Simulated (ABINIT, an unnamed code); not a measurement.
**AgBr (Fm-3m): from Born charge to LO-TO splitting**

Aim: work out the LO frequency and the static dielectric constant of AgBr (Fm-3m) from one linear-response run, then check them.

Program: ABINIT 10.8.3. Level of theory: DFT LDA, scalar-relativistic, plane waves, PseudoDojo norm-conserving pseudopotentials. Results are calculated unless marked as measured.

The database entry behind the starting cell differs from later determinations by our own check (about 0.6 % short of the room-temperature cell), so it need not match the best structure at ambient conditions.

## (1) The relaxed structure

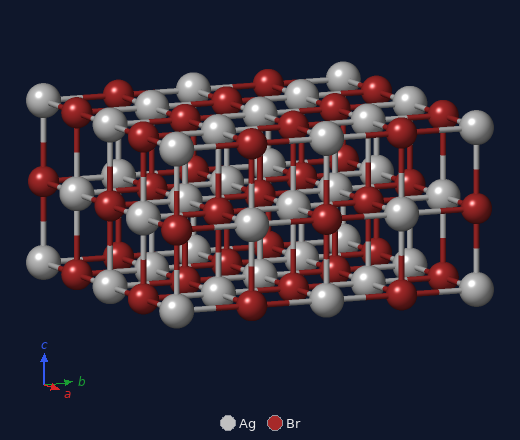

The starting structure, seen slightly off an axis (silver light grey, bromine red). 2×2×1 cells are drawn. This picture shows the conventional cell, with its axes. Some periodic images of atoms are drawn too.

As a file:

```cif
data_structure
_symmetry_space_group_name_H-M 'P 1'
_symmetry_Int_Tables_number 1
_cell_length_a 3.9481
_cell_length_b 3.9481
_cell_length_c 3.9481
_cell_angle_alpha 60.000
_cell_angle_beta 60.000
_cell_angle_gamma 60.000
_cell_volume 43.52
loop_
_atom_site_label
_atom_site_type_symbol
_atom_site_fract_x
_atom_site_fract_y
_atom_site_fract_z
_atom_site_occupancy
Ag1 Ag 0.00000 0.00000 0.00000 1
Br2 Br 0.50000 0.50000 0.50000 1
```

This is the cell after its relaxation at this level of theory, not the database cell from which that began.

## (2) What the response run gave

A linear-response run on the relaxed cell, with the response to an electric field; only its zone-centre results are used. Cutoff 39 Ha, k mesh 8×8×8 with shifts.

Numbers of over 12 decimals in the logs are rounded to 6 here.

The program printed:

```text
[banners, grids, parts of the stress and lines that vanish by symmetry left out]
- input  file    -> dfpt_gamma.abi
- output file    -> dfpt_gamma.abo
- root for input  files -> dfpt_gammai
[...]
DATASET    1 : space group Fm -3 m (#225); Bravais cF (face-center cubic)
[...]
nfft =       91125          nkpt =        1024
[...]
DATASET    2 : space group Fm -3 m (#225); Bravais cF (face-center cubic)
[...]
nfft =       91125          nkpt =        1024
[...]
DATASET    3 : space group Fm -3 m (#225); Bravais cF (face-center cubic)
[...]
mpw =        3449          nfft =       91125          nkpt =        1024
[...]
== DATASET  1 ==================================================================
[...]
cutoff_energies: {ecut:  39.0, pawecutdg:  -1.0, }
[...]
- 35.00000   7.00000  180309                  znucl, zion, pspdat
[...]
Perturbation : derivative vs k along direction   1
[...]
-ETOT  1  -28.618160772519     -2.862E+01 7.686E-01 0.000E+00
 ETOT  2  -28.934523902483     -3.164E-01 3.482E-02 0.000E+00
 ETOT  3  -28.948027312971     -1.350E-02 3.055E-03 0.000E+00
 ETOT  4  -28.948904754814     -8.774E-04 3.730E-04 0.000E+00
 ETOT  5  -28.948972722837     -6.797E-05 4.940E-05 0.000E+00
[...]
At SCF step   24   max residual=  9.99E-21 < tolwfr=  1.00E-20 =>converged.
[...]
Perturbation : derivative vs k along direction   2
[...]
-ETOT  1  -28.618160772113     -2.862E+01 7.686E-01 0.000E+00
[...]
At SCF step   24   max residual=  1.00E-20 < tolwfr=  1.00E-20 =>converged.
[...]
Perturbation : derivative vs k along direction   3
[...]
-ETOT  1  -28.618160771708     -2.862E+01 7.686E-01 0.000E+00
[...]
At SCF step   24   max residual=  9.99E-21 < tolwfr=  1.00E-20 =>converged.
[...]
1        1       1.2203488707    0.0000000000
     1        2       0.6101744353    0.0000000000
     1        3       0.6101744353    0.0000000000
     2        1       0.6101744353    0.0000000000
     2        2       1.2203488707    0.0000000000
     2        3       0.6101744353    0.0000000000
     3        1       0.6101744353    0.0000000000
     3        2       0.6101744353    0.0000000000
     3        3       1.2203488707    0.0000000000
[...]
== DATASET  2 ==================================================================
[...]
cutoff_energies: {ecut:  39.0, pawecutdg:  -1.0, }
[...]
Perturbation : displacement of atom   1   along direction   1
[...]
1    4   1    4         6.9225551182        -0.0000000000
   1    4   2    4         0.0000000000        -0.0000000000
   1    4   3    4         0.0000000000        -0.0000000000
   2    4   1    4         0.0000000000        -0.0000000000
   2    4   2    4         6.9225551182        -0.0000000000
   2    4   3    4         0.0000000000        -0.0000000000
   3    4   1    4         0.0000000000        -0.0000000000
   3    4   2    4         0.0000000000        -0.0000000000
   3    4   3    4         6.9225551182        -0.0000000000
  Effective charges, in cartesian coordinates,
[...]
1    1   1    4         1.5095013252         0.0000000000
   2    1   1    4         0.0000000000         0.0000000000
   3    1   1    4        -0.0000000000         0.0000000000
   1    2   1    4        -1.5090745647         0.0000000000
   2    2   1    4         0.0000000000         0.0000000000
[...]
Effective charges, in cartesian coordinates,
[...]
2    4   1    2         0.0000000000         0.0000000000
   3    4   1    2         0.0000000000         0.0000000000
   1    4   2    2         0.0000000000         0.0000000000
   2    4   2    2        -1.5090745213         0.0000000000
   3    4   2    2        -0.0000000000         0.0000000000
   1    4   3    2        -0.0000000000         0.0000000000
   2    4   3    2        -0.0000000000         0.0000000000
   3    4   3    2        -1.5090745213         0.0000000000
  Phonon wavevector (reduced coordinates) :  0.00000  0.00000  0.00000
 Phonon energies in Hartree :
[...]
Phonon frequencies in cm-1    :
-  1.860598E+00  1.860598E+00  1.860598E+00  9.691718E+01  9.691718E+01
-  9.691718E+01
  Phonon at Gamma, with non-analyticity in the
[...]
Phonon energies in Hartree :
[...]
Phonon frequencies in cm-1    :
-  1.860598E+00  1.860598E+00  1.860634E+00  9.691718E+01  9.691718E+01
-  1.322832E+02
  Phonon at Gamma, with non-analyticity in the
[...]
Phonon energies in Hartree :
[...]
Phonon frequencies in cm-1    :
-  1.860598E+00  1.860598E+00  1.860634E+00  9.691718E+01  9.691718E+01
-  1.322832E+02
  Phonon at Gamma, with non-analyticity in the
[...]
Phonon energies in Hartree :
[...]
Phonon frequencies in cm-1    :
-  1.860598E+00  1.860598E+00  1.860634E+00  9.691718E+01  9.691718E+01
-  1.322832E+02
[...]
== DATASET  3 ==================================================================
[...]
cutoff_energies: {ecut:  39.0, pawecutdg:  -1.0, }
[...]
1          1       -0.000000000       -0.000000000       -0.000000000
[...]
1          2       -0.000000000       -0.000000000       -0.000000000
[...]
1          3       -0.000000000       -0.000000000       -0.000000000
[...]
2          1       -0.000000000       -0.000000000       -0.000000000
[...]
2          2       -0.000000000       -0.000000000       -0.000000000
[...]
2          3       -0.000000000       -0.000000000       -0.000000000
[...]
strten2     0.0000000000E+00  0.0000000000E+00  0.0000000000E+00
           strten3     0.0000000000E+00  0.0000000000E+00  0.0000000000E+00
================================================================================
```

```
                       quantity    value
             cell volume Ω (Å³)   43.516
                 mass of Ag (u)  107.868
                 mass of Br (u)   79.904
     Born charge of Ag, raw (e)    1.510
     Born charge of Br, raw (e)   -1.509
                             ε∞    6.923
ω(TO) after the sum rule (cm⁻¹)     96.9
```

## (3) The calculation

The charges must sum to zero over the cell; taking off their mean, 0.000 e, leaves Z* = 1.509 e on Ag. In the polar mode Ag moves against Br, so the reduced mass is μ = 107.87 × 79.90 / 187.77 = 45.902 u.

A longitudinal wave builds up a field that adds to the restoring force: ω(LO)² = ω(TO)² + 4π Z*² / (μ Ω ε∞), in Hartree atomic units. With μ = 83674 electron masses and Ω = 293.66 bohr³ the second term is 1.6829e-07 Ha², or 8106 cm⁻² (1 Ha = 219474.6 cm⁻¹).

So ω(LO) = √(9390 + 8106) = 132.3 cm⁻¹, and by the Lyddane-Sachs-Teller relation ε₀ = ε∞ (ω(LO)/ω(TO))² = 12.90.

## (4) Check against the program

The analysis program adds the same non-analytic term to the full matrix.

The program printed:

```text
[banners, grids, parts of the stress and lines that vanish by symmetry left out]
-outvars_anaddb: echo values of input variables ----------------------

 Flags :
[...]
Dielectric Tensor and Effective Charges
[...]
Effective charge tensors after
[...]
1          1       -0.000000000       -0.000000000       -0.000000000
[...]
1          2       -0.000000000       -0.000000000       -0.000000000
[...]
1          3       -0.000000000       -0.000000000       -0.000000000
[...]
2          1       -0.000000000       -0.000000000       -0.000000000
[...]
2          2       -0.000000000       -0.000000000       -0.000000000
[...]
2          3       -0.000000000       -0.000000000       -0.000000000
[...]
Phonon wavevector (reduced coordinates) :  0.00000  0.00000  0.00000
 Phonon energies in Hartree :
[...]
Phonon energies in meV     :
-  0.000000E+00  0.000000E+00  0.000000E+00  1.201455E+01  1.201455E+01
-  1.201455E+01
 Phonon frequencies in cm-1    :
-  0.000000E+00  0.000000E+00  0.000000E+00  9.690390E+01  9.690390E+01
-  9.690390E+01
 Phonon frequencies in Thz     :
-  0.000000E+00  0.000000E+00  0.000000E+00  2.905106E+00  2.905106E+00
-  2.905106E+00
 Phonon energies in Kelvin  :
-  0.000000E+00  0.000000E+00  0.000000E+00  1.394231E+02  1.394231E+02
-  1.394231E+02
[...]
-  1  0.00000000E+00  0.00000000E+00  1.70924444E-03
-     0.00000000E+00  0.00000000E+00  0.00000000E+00
-  2  0.00000000E+00  0.00000000E+00  1.70924561E-03
-     0.00000000E+00  0.00000000E+00  0.00000000E+00
[...]
-  1  0.00000000E+00  1.70924444E-03  0.00000000E+00
-     0.00000000E+00  0.00000000E+00  0.00000000E+00
-  2  0.00000000E+00  1.70924561E-03  0.00000000E+00
-     0.00000000E+00  0.00000000E+00  0.00000000E+00
[...]
-  1  1.70924444E-03  0.00000000E+00  0.00000000E+00
-     0.00000000E+00  0.00000000E+00  0.00000000E+00
-  2  1.70924561E-03  0.00000000E+00  0.00000000E+00
-     0.00000000E+00  0.00000000E+00  0.00000000E+00
[...]
-  1  0.00000000E+00  0.00000000E+00  1.47109940E-03
-     0.00000000E+00  0.00000000E+00  0.00000000E+00
-  2  0.00000000E+00  0.00000000E+00 -1.98594232E-03
-     0.00000000E+00  0.00000000E+00  0.00000000E+00
[...]
-  1  0.00000000E+00  1.47109939E-03  0.00000000E+00
-     0.00000000E+00  0.00000000E+00  0.00000000E+00
-  2  0.00000000E+00 -1.98594232E-03  0.00000000E+00
-     0.00000000E+00  0.00000000E+00  0.00000000E+00
[...]
-  1  1.47109939E-03  0.00000000E+00  0.00000000E+00
-     0.00000000E+00  0.00000000E+00  0.00000000E+00
-  2 -1.98594232E-03  0.00000000E+00  0.00000000E+00
[...]
-  1.639998E+01
 Phonon frequencies in cm-1    :
-  0.000000E+00  0.000000E+00  0.000000E+00  9.690390E+01  9.690390E+01
-  1.322748E+02
 Phonon frequencies in Thz     :
-  0.000000E+00  0.000000E+00  0.000000E+00  2.905106E+00  2.905106E+00
-  3.965499E+00
 Phonon energies in Kelvin  :
-  0.000000E+00  0.000000E+00  0.000000E+00  1.394231E+02  1.394231E+02
-  1.903139E+02
[...]
-  1  0.00000000E+00  0.00000000E+00  1.70924444E-03
[...]
-  2  0.00000000E+00  0.00000000E+00  1.70924561E-03
[...]
Phonon at Gamma, with non-analyticity in the
[...]
Phonon energies in Hartree :
[...]
Phonon energies in meV     :
-  0.000000E+00  0.000000E+00  0.000000E+00  1.201455E+01  1.201455E+01
-  1.639998E+01
 Phonon frequencies in cm-1    :
-  0.000000E+00  0.000000E+00  0.000000E+00  9.690390E+01  9.690390E+01
-  1.322748E+02
 Phonon frequencies in Thz     :
-  0.000000E+00  0.000000E+00  0.000000E+00  2.905106E+00  2.905106E+00
-  3.965499E+00
 Phonon energies in Kelvin  :
-  0.000000E+00  0.000000E+00  0.000000E+00  1.394231E+02  1.394231E+02
-  1.903139E+02
[...]
Phonon at Gamma, with non-analyticity in the
[...]
Phonon energies in Hartree :
[...]
Phonon energies in meV     :
-  0.000000E+00  0.000000E+00  0.000000E+00  1.201455E+01  1.201455E+01
-  1.639998E+01
 Phonon frequencies in cm-1    :
-  0.000000E+00  0.000000E+00  0.000000E+00  9.690390E+01  9.690390E+01
-  1.322748E+02
 Phonon frequencies in Thz     :
-  0.000000E+00  0.000000E+00  0.000000E+00  2.905106E+00  2.905106E+00
-  3.965499E+00
 Phonon energies in Kelvin  :
-  0.000000E+00  0.000000E+00  0.000000E+00  1.394231E+02  1.394231E+02
-  1.903139E+02
[...]
-  1  1.07783055E-06 -1.70924113E-03 -3.22537741E-06
[...]
-  2  1.07801209E-06 -1.70924212E-03 -3.22519881E-06
[...]
-  1  1.70924399E-03  1.07646720E-06  8.05075888E-07
[...]
-  2  1.70924497E-03  1.07628716E-06  8.04895659E-07
[...]
-  1  1.55558722E-04  9.53684564E-04 -1.10924329E-03
[...]
-  2 -2.09999848E-04 -1.28744702E-03  1.49744687E-03
[...]
-  1  1.19103195E-03 -7.30233780E-04 -4.60798170E-04
[...]
-  2 -1.60785924E-03  9.85794822E-04  6.22064416E-04
[...]
-         0.000000000       0.000000000       0.000000000
-         0.000000000       0.000000000       0.000000000
[...]
-         0.000000000       0.000000000       0.000000000
-         0.000000000       0.000000000       0.000000000
-         0.000000000       0.000000000       0.000000000
[...]
-         0.000000000       0.000000000       0.000000000
-         0.000000000       0.000000000       0.000000000
-         0.000000000       0.000000000       0.000000000
[...]
Direction                     Dielectric constant
[...]
0.00000   0.00000   1.00000     12.89846811
   1.00000   1.00000   1.00000     12.89846811
-
```

```
    quantity  by hand  program
ω(LO) (cm⁻¹)    132.3    132.3
          ε₀    12.90    12.90
```

## (5) Results

```yaml
to_mode: 96.90 cm⁻¹
lo_mode: 132.3 cm⁻¹
static_dielectric_constant: 12.90
```

In words: The LO mode of AgBr (Fm-3m) lies at 132 cm⁻¹, 35 cm⁻¹ above the TO mode; the formula meets the program within 0.1 cm⁻¹, as it must for a cubic crystal with one polar mode. ω(LO)² − ω(TO)² goes with Z*²/ε∞: an error of 5 % in ε∞ would move the LO mode by 1.5 cm⁻¹, and semilocal functionals tend to overestimate ε∞. These are harmonic values at zero temperature, at the volume of this functional, for the structure held cubic; stability elsewhere in the zone is no part of this calculation.

Wall times in the study that this comes from, which may hold more runs than are used here (ABINIT, LDA, AgBr, 2 atoms, k-mesh 8×8×8, cutoff 39 Ha), on shared hosts:

| run | hardware | wall time |
| --- | --- | --- |
| single point | 8 MPI ranks of Intel Xeon 6975P-C (Granite Rapids) | 20 s |
| zone-centre linear response | 8 MPI ranks of Intel Xeon 6975P-C (Granite Rapids) | 27 min |
| zone-centre analysis | 1 thread of Intel Xeon 6975P-C (Granite Rapids) | 1.1 s |

Each time is that of one step. Some steps read the files of earlier runs, which need not all be listed here.

[Host names and launcher messages were left out of these logs when they were recorded.]

[Logs are printed without paths, hosts, clocks, repeated set-up lines and the standing remarks that a program may print on its own settings, such as how far it seeks lower states.]

[Hosts, paths, dates, database ids (printed as entryN), source tags and the programs' standing remarks are cut or masked in the printed files.]
